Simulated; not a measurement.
# Vibrational spectrum of crystalline KI

KI, cubic, space group Fm3̄m (No. 225); a = 6.945 Å. The phonons were computed with PBE+D3(BJ) in Quantum ESPRESSO and phonopy from the forces in 2 × 2 × 2 supercells with displaced atoms (a plane-wave cutoff of 544 eV and 4 × 4 × 4 k-points for the unit cell), at the computed lattice constants.

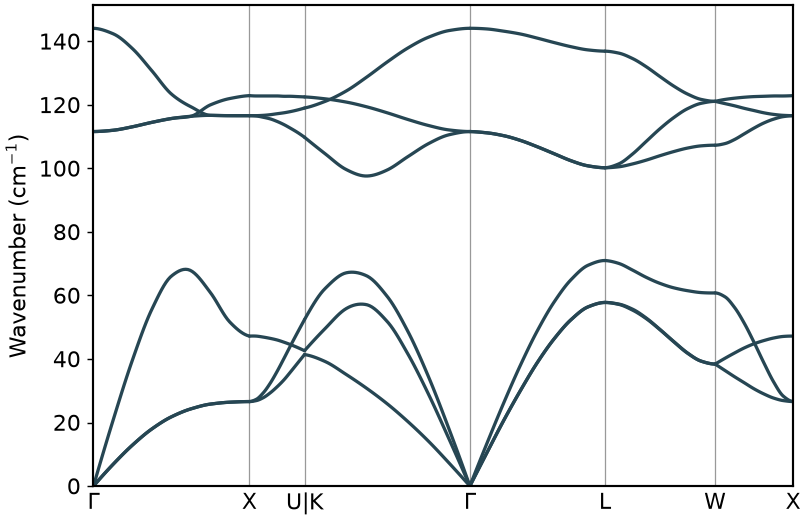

The primitive cell holds two atoms, which makes six branches: three acoustic ones and three optical ones. The highest frequency on these lines is 144 cm⁻¹, at Γ. Between 71.0 and 97.6 cm⁻¹ there are no modes; this gap parts the acoustic from the optical branches on these lines. The slopes of the acoustic branches next to Γ give speeds of sound towards X of 1.1 km/s for the two transverse waves and 3.4 km/s for the longitudinal one. Along Γ–X, for example, the two lowest branches coincide: they are the transverse acoustic pair, which reaches 26.6 cm⁻¹ at X. The LO–TO splitting is included. It puts the highest mode at Γ, approached from X, at 144 cm⁻¹; without it all modes there would lie at 112 cm⁻¹ or below.

Measured cost of this study's runs, whether or not they are used above (PBE+D3(BJ), KI, cutoff 40 Ry), on shared hosts:

| program | run | atoms | k-mesh | supercell | hardware | runs | wall time |
| --- | --- | --- | --- | --- | --- | --- | --- |
| Quantum ESPRESSO's pw.x | SCF | 2 | 4×4×4 | – | 4 MPI ranks of Intel Xeon Platinum 8259CL at 2.50GHz (Skylake/Cascade Lake) | 1 | 5.9 s |
| Quantum ESPRESSO's pw.x | cell relaxation | 2 | 6×6×6 | – | 4 MPI ranks of Intel Xeon Platinum 8259CL at 2.50GHz (Skylake/Cascade Lake) | 1 | 49 s |
| Quantum ESPRESSO's pw.x | SCF | 2 | 8×8×8 | – | 4 MPI ranks of Intel Xeon Platinum 8259CL at 2.50GHz (Skylake/Cascade Lake) | 1 | 17 s |
| Quantum ESPRESSO's d3hess.x | Hessian of the dispersion term | 2 | 8×8×8 | – | 1 thread of Intel Xeon Platinum 8259CL at 2.50GHz (Skylake/Cascade Lake) | 1 | 2.3 s |
| Quantum ESPRESSO's ph.x | phonons by linear response | 2 | 8×8×8 | – | 4 MPI ranks of Intel Xeon Platinum 8259CL at 2.50GHz (Skylake/Cascade Lake) | 1 | 2.5 min |
| Quantum ESPRESSO's pw.x | SCF | 16 in the unit cell | 2×2×2 | 2×2×2 | 2 MPI ranks of Intel Xeon Platinum 8259CL at 2.50GHz (Skylake/Cascade Lake) | 2 | 5.5 to 5.8 min each |

Each time is that of one step. Some steps read the files of earlier runs, which need not all be listed here.

[This study's Quantum ESPRESSO runs used version 7.5.]
